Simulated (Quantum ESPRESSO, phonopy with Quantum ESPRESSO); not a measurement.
# LiBr (Fm-3m): a volume series of phonon spectra, part 7 of 8

Wanted: mode Grüneisen parameters of LiBr and a free-energy fit over volumes.

Experimental results on record:
- volume expansion coefficient 149.4 1e-6/K and heat capacity C_P per formula unit 48.9 J/mol/K near room temperature (given in “High-Throughput Prediction of Finite-Temperature Properties using the Quasi-Harmonic Approximation”, 2016, arXiv:1603.06924)
- volume expansion coefficient 146.7 1e-6/K near room temperature (given in “Descriptors for thermal expansion in solids”, 2017, arXiv:1701.03966)

Quantum ESPRESSO 7.5; DFT LDA, scalar-relativistic, plane waves, GBRV ultrasoft pseudopotentials.

So far. Step 17 (Ground state at this cell, V/V0 1.04): The run ends at a pressure of -1.21 GPa. Step 18 (Born charges and dielectric tensor): The Born charges sum to zero within 0.0060 e; the rest is removed before use. Acoustic frequencies in this log differ from zero by the error of the sum rule, which ph.x does not impose.

## (19) Forces on a displaced cell

One atom (for the harmonic constants) or a pair of atoms (for the cubic ones) is moved by a few hundredths of an ångström; the forces on all atoms give a column of force constants. The threshold is tight because the forces are small.

System of this step: LiBr. The structure is orthorhombic, space group Imm2 (No. 44). Conventional cell: a = 7.608 Å, b = 10.760 Å, c = 7.608 Å, α = 90.00°, β = 90.00°, γ = 90.00°. Li has 6 Br at 2.68 to 2.70 Å nearest. Li has 6 Br at 2.69 Å nearest. Nearest to Li lie 6 Br at 2.69 Å. Nearest to Br lie 6 Li at 2.69 Å. Farther neighbours and most contacts between anions are not listed.

File disp-00001.in:

```
 &control
    calculation='scf',
    prefix='x',
    outdir='./tmp',
    pseudo_dir='./pseudo',
    tprnfor=.true.,
    disk_io='none',
 /
 &system
    ibrav=0,
    nat=16,
    ntyp=2,
    ecutwfc=45.0,
    ecutrho=270.0,
    occupations='fixed',
    nbnd=42,
 /
 &electrons
    conv_thr=1.0d-11,
    mixing_beta=0.7,
    electron_maxstep=100,
 /
ATOMIC_SPECIES
 Li      6.9400  Li.upf
 Br     79.9040  Br.upf
CELL_PARAMETERS angstrom
     0.000000000    5.379971124    5.379971124
     5.379971124    0.000000000    5.379971124
     5.379971124    5.379971124    0.000000000
ATOMIC_POSITIONS crystal
 Li     0.002628664   0.000000000   0.000000000
 Li     0.500000000   0.000000000   0.000000000
 Li     0.000000000   0.500000000   0.000000000
 Li     0.500000000   0.500000000   0.000000000
 Li     0.000000000   0.000000000   0.500000000
 Li     0.500000000   0.000000000   0.500000000
 Li     0.000000000   0.500000000   0.500000000
 Li     0.500000000   0.500000000   0.500000000
 Br     0.250000000   0.250000000   0.250000000
 Br     0.750000000   0.250000000   0.250000000
 Br     0.250000000   0.750000000   0.250000000
 Br     0.750000000   0.750000000   0.250000000
 Br     0.250000000   0.250000000   0.750000000
 Br     0.750000000   0.250000000   0.750000000
 Br     0.250000000   0.750000000   0.750000000
 Br     0.750000000   0.750000000   0.750000000
K_POINTS automatic
 3 3 3 0 0 0
```

Started as:

```console
> OMP_NUM_THREADS=1 mpirun -n 4 pw.x -nk 4 -in disp-00001.in > disp-00001.out
```

The log of the run:

```text
[banner, memory and clock lines left out]
Program PWSCF v.7.5

     Message from routine setup:
     using ibrav=0 with symmetry is DISCOURAGED, use correct ibrav instead

     G-vector sticks info

     bravais-lattice index     =            0
     lattice parameter (alat)  =      14.3778  a.u.
     unit-cell volume          =    2101.6792 (a.u.)^3
     number of atoms/cell      =           16
     number of atomic types    =            2
     number of electrons       =        80.00
[...]
atom    1 type  1   force =     0.00000000   -0.00070892   -0.00070892
     atom    2 type  1   force =    -0.00000000    0.00023399    0.00023399
     atom    3 type  1   force =     0.00021523   -0.00000596    0.00001875
[...]
atom   15 type  2   force =     0.00000306    0.00001444    0.00001444
     atom   16 type  2   force =    -0.00000061   -0.00000139   -0.00000139

     Total force =     0.001275     Total SCF correction =     0.000003
     Message from routine punch:
     Nothing written, as per user request (disk_io='none')
[key lines of the parts left out:]
!    total energy              =    -488.70115649 Ry
convergence has been achieved in   9 iterations
```

Elapsed: 27 s, on 4 MPI ranks of Arm Neoverse V2, shared host.

## (20) Lattice dynamics at this volume, V/V0 1.04

This step: DFT LDA, scalar-relativistic, plane waves, GBRV ultrasoft pseudopotentials (phonopy with Quantum ESPRESSO 4.10.0 / 7.5).

Elapsed: 27 s, on 8 threads; 3.6 min of CPU time.

Phonopy, LO-TO term from ph.x's tensors. Phonon branches along the path, in cm⁻¹:

| point | branch 1 | branch 2 | branch 3 | branch 4 | branch 5 | branch 6 |
| --- | --- | --- | --- | --- | --- | --- |
| Γ | 0 | 0 | 0 | 173 | 173 | 334 |
| X | 76 | 76 | 112 | 182 | 182 | 199 |
| U | 74 | 99 | 103 | 177 | 215 | 240 |
| jump to K | 74 | 99 | 103 | 177 | 215 | 240 |
| Γ | 0 | 0 | 0 | 173 | 173 | 334 |
| L | 70 | 70 | 124 | 196 | 196 | 361 |
| W | 90 | 96 | 96 | 211 | 211 | 212 |
| X | 76 | 76 | 112 | 182 | 182 | 199 |

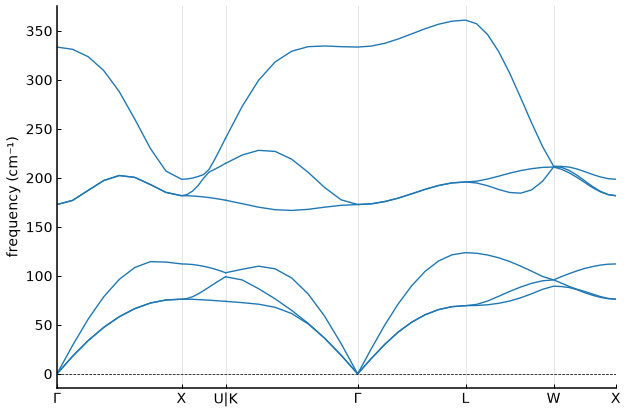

Phonon branches along the path.

No mode is imaginary beyond numerical noise along the path. The highest zone-centre mode (no LO–TO term) moved by -12.3 % for a volume change of +4.0 %.

The time given is that of the 2 pw.x runs on displaced cells behind this step.

## (21) Ground state at this cell, V/V0 1.06

A tight ground state at this cell gives the energy of this member; its pressure is the stress at this cutoff, which can carry an offset from the finite basis.

This step: DFT LDA, scalar-relativistic, plane waves, GBRV ultrasoft pseudopotentials (Quantum ESPRESSO 7.5).

System of this step: LiBr. It takes space group Fm-3m (No. 225, cubic). Conventional cell: a = 5.414 Å, b = 5.414 Å, c = 5.414 Å, α = 90.00°, β = 90.00°, γ = 90.00°. Nearest to Li lie 6 Br at 2.71 Å. Br has 6 Li at 2.71 Å nearest. Farther neighbours and most contacts between anions are not listed.

File scf.in:

```
 &control
    calculation='scf',
    prefix='x',
    outdir='./tmp',
    pseudo_dir='./pseudo',
    tprnfor=.true.,
    tstress=.true.,
 /
 &system
    ibrav=0,
    nat=2,
    ntyp=2,
    ecutwfc=45.0,
    ecutrho=270.0,
    occupations='fixed',
    nbnd=7,
 /
 &electrons
    conv_thr=1.0d-12,
    mixing_beta=0.7,
    electron_maxstep=100,
 /
ATOMIC_SPECIES
 Li      6.9400  Li.upf
 Br     79.9040  Br.upf
CELL_PARAMETERS angstrom
     0.000000000    2.707119690    2.707119690
     2.707119690    0.000000000    2.707119690
     2.707119690    2.707119690    0.000000000
ATOMIC_POSITIONS crystal
 Li     0.000000000   0.000000000   0.000000000
 Br     0.500000000   0.500000000   0.500000000
K_POINTS automatic
 8 8 8 0 0 0
```

Started as:

```console
> OMP_NUM_THREADS=1 mpirun -n 8 pw.x -nk 8 -in scf.in > scf.out
```

The log of the run:

```text
[banner, memory and clock lines left out]
Program PWSCF v.7.5

     Message from routine setup:
     using ibrav=0 with symmetry is DISCOURAGED, use correct ibrav instead

     G-vector sticks info

     bravais-lattice index     =            0
     lattice parameter (alat)  =       7.2347  a.u.
     unit-cell volume          =     267.7620 (a.u.)^3
     number of atoms/cell      =            2
     number of atomic types    =            2
     number of electrons       =        10.00
[...]
atom    2 type  2   force =    -0.00000000    0.00000000    0.00000000

     Total force =     0.000000     Total SCF correction =     0.000000

     Computing stress (Cartesian axis) and pressure

          total   stress  (Ry/bohr**3)                   (kbar)     P=      -17.19
  -0.00011686   0.00000000   0.00000000          -17.19        0.00        0.00
   0.00000000  -0.00011686   0.00000000            0.00      -17.19        0.00
   0.00000000   0.00000000  -0.00011686            0.00        0.00      -17.19

     XML data file, charge density, pseudopotentials, collected wavefunctions
[key lines of the parts left out:]
!    total energy              =     -61.08719122 Ry
convergence has been achieved in  10 iterations
```

The job ended after 1.7 s (8 MPI ranks; 13 s of CPU time).

The run ends at a pressure of -1.72 GPa.

## (22) Zone-centre response

In a polar crystal the Born charges and ε∞ give the long-range dipole term that a finite supercell misses. They are those of this k-mesh and were not tested on a denser one; where the gap is small they converge slowly, and the LO modes with them.

File ph.in:

```
phonons
 &inputph
    prefix='x',
    outdir='./tmp',
    fildyn='x.dyn',
    tr2_ph=1.0d-18,
    epsil=.true.,
 /
0.000000000 0.000000000 0.000000000
```

scf.in is that of step 21.

Started as:

```console
> OMP_NUM_THREADS=1 mpirun -n 8 ph.x -nk 8 -in ph.in > ph.out
```

The log of the run:

```text
[banner, memory and clock lines left out]
Program PHONON v.7.5

     ./tmp/x.save/

     IMPORTANT: XC functional enforced from input :
     Exchange-correlation= PZ
                           (   1   1   0   0   0   0   0)
     Any further DFT definition will be discarded
     Please, verify this is what you really want

     G-vector sticks info

     Reading collected, re-writing distributed wavefunctions in ./tmp/

     Number and degeneracy of irreps per q-point
       N         xq(1)         xq(2)         xq(3)   N irreps
[...]
freq (    1) =      -0.198847 [THz] =      -6.632833 [cm-1]
     freq (    2) =      -0.198847 [THz] =      -6.632833 [cm-1]
     freq (    3) =      -0.198847 [THz] =      -6.632833 [cm-1]
     freq (    4) =       4.789532 [THz] =     159.761607 [cm-1]
     freq (    5) =       4.789532 [THz] =     159.761607 [cm-1]
     freq (    6) =       4.789532 [THz] =     159.761607 [cm-1]
 **************************************************************************

     Mode symmetry, O_h (m-3m)  point group:

     freq (   1-   3) =         -6.6  [cm-1]   --> T_1u G_15  G_4- I
     freq (   4-   6) =        159.8  [cm-1]   --> T_1u G_15  G_4- I
```

Elapsed: 16 s, on 8 MPI ranks; 2.1 min of CPU time.

ε∞:

```
3.58 0.00 0.00
0.00 3.58 0.00
0.00 0.00 3.58
```

The Born charges sum to zero within 0.0059 e; the rest is removed before use. Acoustic frequencies in this log differ from zero by the error of the sum rule, which ph.x does not impose.

## (23) Forces on a displaced cell

One atom (for the harmonic constants) or a pair of atoms (for the cubic ones) is moved by a few hundredths of an ångström; the forces on all atoms give a column of force constants. The threshold is tight because the forces are small.

System of this step: LiBr. The structure is orthorhombic, space group Imm2 (No. 44). Conventional cell: a = 7.657 Å, b = 10.828 Å, c = 7.657 Å, α = 90.00°, β = 90.00°, γ = 90.00°. Nearest to Li lie 6 Br at 2.69 to 2.72 Å. Li has 6 Br at 2.71 Å nearest. Nearest to Li lie 6 Br at 2.71 Å. Nearest to Br lie 6 Li at 2.71 Å. Farther neighbours and most contacts between anions are not listed.

disp-00001.in, as its differences from that of step 19:

```diff
@@ -26,7 +26,7 @@
 CELL_PARAMETERS angstrom
-     0.000000000    5.379971124    5.379971124
-     5.379971124    0.000000000    5.379971124
-     5.379971124    5.379971124    0.000000000
+     0.000000000    5.414239380    5.414239380
+     5.414239380    0.000000000    5.414239380
+     5.414239380    5.414239380    0.000000000
 ATOMIC_POSITIONS crystal
- Li     0.002628664   0.000000000   0.000000000
+ Li     0.002612026   0.000000000   0.000000000
  Li     0.500000000   0.000000000   0.000000000
```

Started as:

```console
> OMP_NUM_THREADS=1 mpirun -n 4 pw.x -nk 4 -in disp-00001.in > disp-00001.out
```

The log of the run:

```text
[banner, memory and clock lines left out]
Program PWSCF v.7.5

     Message from routine setup:
     using ibrav=0 with symmetry is DISCOURAGED, use correct ibrav instead

     G-vector sticks info

     bravais-lattice index     =            0
     lattice parameter (alat)  =      14.4694  a.u.
     unit-cell volume          =    2142.0961 (a.u.)^3
     number of atoms/cell      =           16
     number of atomic types    =            2
     number of electrons       =        80.00
[...]
atom    1 type  1   force =    -0.00000000   -0.00065321   -0.00065321
     atom    2 type  1   force =    -0.00000000    0.00023156    0.00023156
     atom    3 type  1   force =     0.00021310   -0.00000595    0.00001842
[...]
atom   15 type  2   force =     0.00000126    0.00001737    0.00001737
     atom   16 type  2   force =    -0.00000016   -0.00000155   -0.00000155

     Total force =     0.001195     Total SCF correction =     0.000001
     Message from routine punch:
     Nothing written, as per user request (disk_io='none')
[key lines of the parts left out:]
!    total energy              =    -488.69720841 Ry
convergence has been achieved in  10 iterations
```

Elapsed: 29 s, on 4 MPI ranks; 1.9 min of CPU time.

## (24) Phonons, V/V0 1.06

This step: DFT LDA, scalar-relativistic, plane waves, GBRV ultrasoft pseudopotentials (phonopy with Quantum ESPRESSO 4.10.0 / 7.5).

Wall time 29 s (8 threads); 3.8 min of CPU time.

No mode is imaginary beyond numerical noise along the path. The highest zone-centre mode (no LO–TO term) moved by -18.5 % for a volume change of +6.0 %.

The time given is that of the 2 pw.x runs on displaced cells behind this step.

## (25) Self-consistent run, V/V0 1.085

A tight ground state at this cell gives the energy of this member; its pressure is the stress at this cutoff, which can carry an offset from the finite basis.

This step: DFT LDA, scalar-relativistic, plane waves, GBRV ultrasoft pseudopotentials (Quantum ESPRESSO 7.5).

System of this step: LiBr. The structure is cubic, space group Fm-3m (No. 225). Conventional cell: a = 5.456 Å, b = 5.456 Å, c = 5.456 Å, α = 90.00°, β = 90.00°, γ = 90.00°. Nearest to Li lie 6 Br at 2.73 Å. Nearest to Br lie 6 Li at 2.73 Å. Farther neighbours and most contacts between anions are not listed.

scf.in, as its differences from that of step 22:

```diff
@@ -26,5 +26,5 @@
 CELL_PARAMETERS angstrom
-     0.000000000    2.707119690    2.707119690
-     2.707119690    0.000000000    2.707119690
-     2.707119690    2.707119690    0.000000000
+     0.000000000    2.728236922    2.728236922
+     2.728236922    0.000000000    2.728236922
+     2.728236922    2.728236922    0.000000000
 ATOMIC_POSITIONS crystal
```

Started as:

```console
> OMP_NUM_THREADS=1 mpirun -n 8 pw.x -nk 8 -in scf.in > scf.out
```

The log of the run:

```text
[banner, memory and clock lines left out]
Program PWSCF v.7.5

     Message from routine setup:
     using ibrav=0 with symmetry is DISCOURAGED, use correct ibrav instead

     G-vector sticks info

     bravais-lattice index     =            0
     lattice parameter (alat)  =       7.2911  a.u.
     unit-cell volume          =     274.0772 (a.u.)^3
     number of atoms/cell      =            2
     number of atomic types    =            2
     number of electrons       =        10.00
[...]
atom    2 type  2   force =    -0.00000000    0.00000000    0.00000000

     Total force =     0.000000     Total SCF correction =     0.000000

     Computing stress (Cartesian axis) and pressure

          total   stress  (Ry/bohr**3)                   (kbar)     P=      -22.84
  -0.00015524  -0.00000000  -0.00000000          -22.84       -0.00       -0.00
   0.00000000  -0.00015524  -0.00000000            0.00      -22.84       -0.00
  -0.00000000  -0.00000000  -0.00015524           -0.00       -0.00      -22.84

     XML data file, charge density, pseudopotentials, collected wavefunctions
[key lines of the parts left out:]
!    total energy              =     -61.08634077 Ry
convergence has been achieved in  10 iterations
```

The job ended after 1.7 s (8 MPI ranks; 13 s of CPU time).

The run ends at a pressure of -2.28 GPa.

## (26) Born charges and dielectric tensor

In a polar crystal the Born charges and ε∞ give the long-range dipole term that a finite supercell misses. They are those of this k-mesh and were not tested on a denser one; where the gap is small they converge slowly, and the LO modes with them.

ph.in is that of step 22.

scf.in is that of step 25.

Started as:

```console
> OMP_NUM_THREADS=1 mpirun -n 8 ph.x -nk 8 -in ph.in > ph.out
```

The log of the run:

```text
[banner, memory and clock lines left out]
Program PHONON v.7.5

     ./tmp/x.save/

     IMPORTANT: XC functional enforced from input :
     Exchange-correlation= PZ
                           (   1   1   0   0   0   0   0)
     Any further DFT definition will be discarded
     Please, verify this is what you really want

     G-vector sticks info

     Reading collected, re-writing distributed wavefunctions in ./tmp/

     Number and degeneracy of irreps per q-point
       N         xq(1)         xq(2)         xq(3)   N irreps
[...]
freq (    1) =       0.052007 [THz] =       1.734755 [cm-1]
     freq (    2) =       0.052007 [THz] =       1.734755 [cm-1]
     freq (    3) =       0.052007 [THz] =       1.734755 [cm-1]
     freq (    4) =       4.388762 [THz] =     146.393342 [cm-1]
     freq (    5) =       4.388762 [THz] =     146.393342 [cm-1]
     freq (    6) =       4.388762 [THz] =     146.393342 [cm-1]
 **************************************************************************

     Mode symmetry, O_h (m-3m)  point group:

     freq (   1-   3) =          1.7  [cm-1]   --> T_1u G_15  G_4- I
     freq (   4-   6) =        146.4  [cm-1]   --> T_1u G_15  G_4- I
```

Run time: 16 s. Hardware: 8 MPI ranks; 2.2 min of CPU time.

ε∞:

```
3.54 0.00 0.00
0.00 3.54 0.00
0.00 0.00 3.54
```

The Born charges sum to zero within 0.0058 e; the rest is removed before use. Acoustic frequencies in this log differ from zero by the error of the sum rule, which ph.x does not impose.

## (27) A displaced supercell

One atom (for the harmonic constants) or a pair of atoms (for the cubic ones) is moved by a few hundredths of an ångström; the forces on all atoms give a column of force constants. The threshold is tight because the forces are small.

System of this step: LiBr. Symmetry: Imm2, No. 44, orthorhombic system. The conventional cell has a = 7.717 Å, b = 10.913 Å, c = 7.717 Å, α = 90.00°, β = 90.00°, γ = 90.00°. Nearest to Li lie 6 Br at 2.71 to 2.74 Å. Nearest to Li lie 6 Br at 2.73 Å. Li has 6 Br at 2.73 Å nearest. Nearest to Br lie 6 Li at 2.73 Å. Farther neighbours and most contacts between anions are not listed.

disp-00001.in, as its differences from that of step 23:

```diff
@@ -26,7 +26,7 @@
 CELL_PARAMETERS angstrom
-     0.000000000    5.414239380    5.414239380
-     5.414239380    0.000000000    5.414239380
-     5.414239380    5.414239380    0.000000000
+     0.000000000    5.456473843    5.456473843
+     5.456473843    0.000000000    5.456473843
+     5.456473843    5.456473843    0.000000000
 ATOMIC_POSITIONS crystal
- Li     0.002612026   0.000000000   0.000000000
+ Li     0.002591809   0.000000000   0.000000000
  Li     0.500000000   0.000000000   0.000000000
```

Started as:

```console
> OMP_NUM_THREADS=1 mpirun -n 4 pw.x -nk 4 -in disp-00001.in > disp-00001.out
```

The log of the run:

```text
[banner, memory and clock lines left out]
Program PWSCF v.7.5

     Message from routine setup:
     using ibrav=0 with symmetry is DISCOURAGED, use correct ibrav instead

     G-vector sticks info

     bravais-lattice index     =            0
     lattice parameter (alat)  =      14.5823  a.u.
     unit-cell volume          =    2192.6173 (a.u.)^3
     number of atoms/cell      =           16
     number of atomic types    =            2
     number of electrons       =        80.00
[...]
atom    1 type  1   force =    -0.00000000   -0.00059467   -0.00059467
     atom    2 type  1   force =     0.00000000    0.00022881    0.00022881
     atom    3 type  1   force =     0.00021046   -0.00000550    0.00001826
[...]
atom   15 type  2   force =     0.00000120    0.00002143    0.00002143
     atom   16 type  2   force =    -0.00000012   -0.00000171   -0.00000171

     Total force =     0.001113     Total SCF correction =     0.000003
     Message from routine punch:
     Nothing written, as per user request (disk_io='none')
[key lines of the parts left out:]
!    total energy              =    -488.69045647 Ry
convergence has been achieved in  10 iterations
```

The job ended after 29 s (4 MPI ranks).

## (28) Lattice dynamics at this volume, V/V0 1.085

This step: DFT LDA, scalar-relativistic, plane waves, GBRV ultrasoft pseudopotentials (phonopy with Quantum ESPRESSO 4.10.0 / 7.5).

Run time: 29 s. Hardware: 8 threads; 3.7 min of CPU time.

No mode is imaginary beyond numerical noise along the path. The highest zone-centre mode (no LO–TO term) moved by -26.1 % for a volume change of +8.5 %.

The time given is that of the 2 pw.x runs on displaced cells behind this step.

[end of part 7 of 8]

[Logs are printed without paths, hosts, clocks, repeated set-up lines and the standing remarks that a program may print on its own settings, such as how far it seeks lower states.]

[Hosts, paths, dates, database ids (printed as entryN), source tags and the programs' standing remarks are cut or masked in the printed files.]

[A step with changed settings may run another functional than the one named; its input shows which.]

[Of the runs on displaced cells, only some may be shown.]
